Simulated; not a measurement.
# Optical spectrum of GaO (model structure), level by level, part 2 of 2

How far do the settings move the optical read-outs of GaO (model structure)? The cell was made here by substitution or stacking, whether or not such a phase is known.

DFT, PBE, plane-wave PAW, default files, scalar-relativistic, independent-particle optical response without local fields.

So far. Step 6 (Functional r2SCAN): The static polarisability goes from 2.50 to 2.16 Å, the least direct gap goes from 2.18 to 2.66 eV, the onset goes from 3.11 to 3.50 eV and the strongest peak goes from 3.76 to 4.16 eV, at 2.1 times the base run's time. Step 7 (Sum at the mesh points, 29×29×1): The static polarisability stays at 2.50 Å and the least direct gap stays at 2.18 eV, in 62 % of the base run's time.

## (8) Functional LDA

The cell stays as it is, so only the potential changes with the functional.

This step: DFT, LDA, plane-wave PAW, default files, scalar-relativistic, independent-particle optical response without local fields.

File input.yaml:

```yaml
crystal:
  lattice:
    - [3.0992659645, 0.0, 0.0]
    - [4.6488989467, 2.6840430583, 0.0]
    - [0.0, 0.0, 18.97]
  atoms:
    - { symbol: Ga, position: [0.0, 0.0, 0.5660127689] }
    - { symbol: Ga, position: [0.0, 0.0, 0.4339872311] }
    - { symbol: O, position: [0.0, 0.6666666667, 0.6046176694] }
    - { symbol: O, position: [0.0, 0.6666666667, 0.3953823306] }
kpoints:
  mp_grid: { grid: [17, 17, 1] }
scf:
  occupations: { method: fixed }
hamiltonian:
  xc: lda
  pseudopotentials: { kind: paw }
output:
  optics:
    e_range: [0, 12]
    de: 0.05
    sigma: 0.05
    nscf_kmesh: { grid: [30, 30, 1] }
    bands: { spectra_wanted_up_to: 12 }
```

Started as:

```
dft run input.yaml --threads 4 --pin off --max-ram 8192MiB --backend cpu --events-out ev --progress --plain --runs-dir out
```

Numbers of over 12 decimals in the logs are rounded to 6 here.

The log of the run:

```text
[...]
Crystal: 4 atoms, lattice volume = 157.803 Å³
Basis set: ecut = 420 eV, 3063 PW (Γ)
Bands: 23, of which v1, the nominal top of the filled ones, is band 19 counted from 1 (18 counted from 0)
[...]
k-points: 33 of 289 (time reversal used)
[...]
SCF 1 converged in 10 iterations: F = -8525.187663 eV  dr2 = 3.81e-12
[...]
SCF converged after 10 iterations
Free energy (F): -8525.187663 eV
[...]
Fermi energy:    -2.544369 eV
[...]
(head of the table of spectra)
# eps_inf(xx yy zz) = 2.683858 2.683858 2.662280
# eps_inf_bands = all
# eps_inf_summed_bands(xx yy zz) = 2.615164 2.615164 2.582000
# eps_inf_completed(xx yy zz) = 2.683858 2.683858 2.662280
# k_sum = mesh_cells
# eps2_relative_error = 0.0090
# eps_inf_relative_error = 0.0038
# f_sum_n_eff(xx yy zz) = 11.680825 11.680825 10.488573 of n_electrons = 38.000000
# f_sum_n_eff_momentum_only(xx yy zz) = 11.679845 11.679845 10.465912
# n_bands = 40
# n_bands_set_by = photon_energy
# valid_up_to_ev = 16.224582
# evaluated_top_ev = 38.550000
# all_electron_strengths = true
# band_completion = completed
# lanczos_steps = 10
# wanted_up_to_ev = 12.000000
# change_inside_cells = 0.0011 (estimated)
```

Run time: 36 s. Hardware: 4 threads of Arm Neoverse V2, shared host; peak memory 1.3 GiB.

Read-outs, printed or worked out from the files:

- static polarisability along x: 2.542 Å
- onset (0.5 % absorbance, or the direct gap if higher): 3.100 eV
- strongest absorbance peak: 3.785 eV
- peak absorbance: 18.52 %
- least direct gap on the mesh: 2.081 eV
- bands summed: 40
- spectra valid up to: 16.22 eV
- program's estimate of the k-sum error in Im epsilon: 0.9 %

The absorbance of the free sheet has structure finer than the step of the table below, so its rows give means over 0.5 eV, whole bins alone (the curve runs from 0 to 12 eV). Peaks (eV: height): base run 3.75: 18.7, 6.25: 12.9, 8.40: 14.2, 10.35: 12.0, 11.30: 14.6, 11.55: 15.3; functional LDA 3.80: 18.3, 6.25: 13.3, 8.25: 15.1, 10.40: 12.3, 11.15: 12.4, 11.45: 16.1.

The runs together. Absorbance of the free sheet against photon energy; means over each step:

| photon energy (eV) | base run (%) | functional LDA (%) |
| --- | --- | --- |
| 2.5 | 0 | 0 |
| 3.0 | 1.19 | 1.37 |
| 3.5 | 9.79 | 9.69 |
| 4.0 | 9.62 | 9.77 |
| 4.5 | 4.57 | 4.50 |
| 5.0 | 3.51 | 3.61 |
| 5.5 | 4.03 | 4.19 |
| 6.0 | 9.05 | 8.92 |
| 6.5 | 10.9 | 11.5 |
| 7.0 | 10.5 | 10.9 |
| 7.5 | 10.2 | 10.9 |
| 8.0 | 11.8 | 13.0 |
| 8.5 | 11.2 | 10.3 |
| 9.0 | 6.79 | 6.78 |
| 9.5 | 7.82 | 8.49 |
| 10.0 | 11.2 | 10.5 |
| 10.5 | 10.5 | 11.4 |
| 11.0 | 8.63 | 9.69 |
| 11.5 | 13.5 | 13.6 |

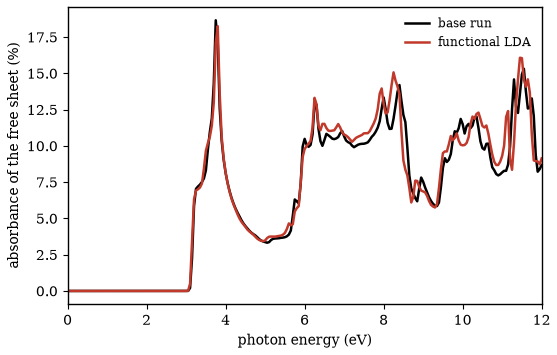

Absorbance of the free sheet, plotted against photon energy.

The static polarisability goes from 2.50 to 2.54 Å, the least direct gap goes from 2.18 to 2.08 eV, the onset goes from 3.11 to 3.10 eV and the strongest peak goes from 3.76 to 3.78 eV, at about the same cost.

## (9) Cost and result

Missteps, static runs and runs along another axis are left out of this table.

Times are for 4 threads of Arm Neoverse V2, shared host. The runs compared:

```
no.                                                run  static polarisability along x (Å)  least direct gap on the mesh (eV)     time  memory (GiB)
  1                                           spectrum                              2.501                              2.181     38 s           1.4
  2                                spin-orbit coupling                              2.501                              2.181  5.3 min           3.4
  3                                  functional r2SCAN                              2.158                              2.659     81 s           2.0
  4  sum at the mesh points, 29×29×1 (k not converged)                              2.501                              2.181     24 s             1
  5                                     functional LDA                              2.542                              2.081     36 s           1.3
```

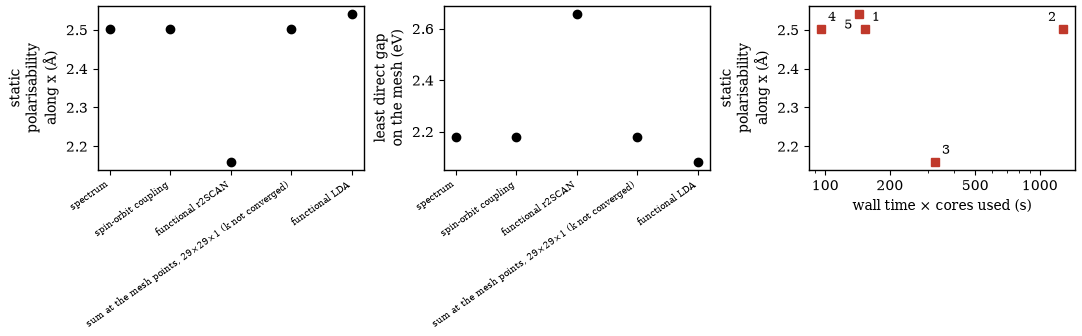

The series as plots; the last panel sets the first result against cost, with the runs numbered as in the table.

## (10) Results

* static polarisability along x: 2.50 Å
* onset (0.5 % absorbance, or the direct gap if higher): 3.11 eV
* strongest absorbance peak: 3.76 eV
* peak absorbance: 18.8 %

The static polarisability, missteps apart, moves most in “functional r2SCAN” (-14 %) and “functional LDA” (+2 %). It changes by under 1 % in “spin-orbit coupling” and “sum at the mesh points, 29×29×1”. The absorbance passes 0.5 % only at 3.11 eV, 0.93 eV above the least direct gap: the lowest transitions are weak or forbidden for this polarisation, or few states take part. Across the runs of step 9 the static polarisability along x runs from 2.16 Å (functional r2SCAN) to 2.54 Å (functional LDA), while the wall time spans a factor of 13. Excitons and phonon-assisted transitions are missing, and so are local fields; PBE gaps are as a rule too small, which pulls the onset down and the polarisability up. In the base run ε includes the program's bounded estimate of what the bands above those summed add. In the base run the cell is 19.0 Å high, and the in-plane polarisability is (ε − 1) times that height over 4π; a run in another cell uses its own height. Besides steps told in other documents, this task had 1 step that the program refused or didn't finish; those not told in a step above aren't shown.

[Logs are printed without paths, hosts, clocks, repeated set-up lines and the standing remarks that a program may print on its own settings, such as how far it seeks lower states.]

[Hosts, paths, dates, database ids (printed as entryN), source tags and the programs' standing remarks are cut or masked in the printed files.]
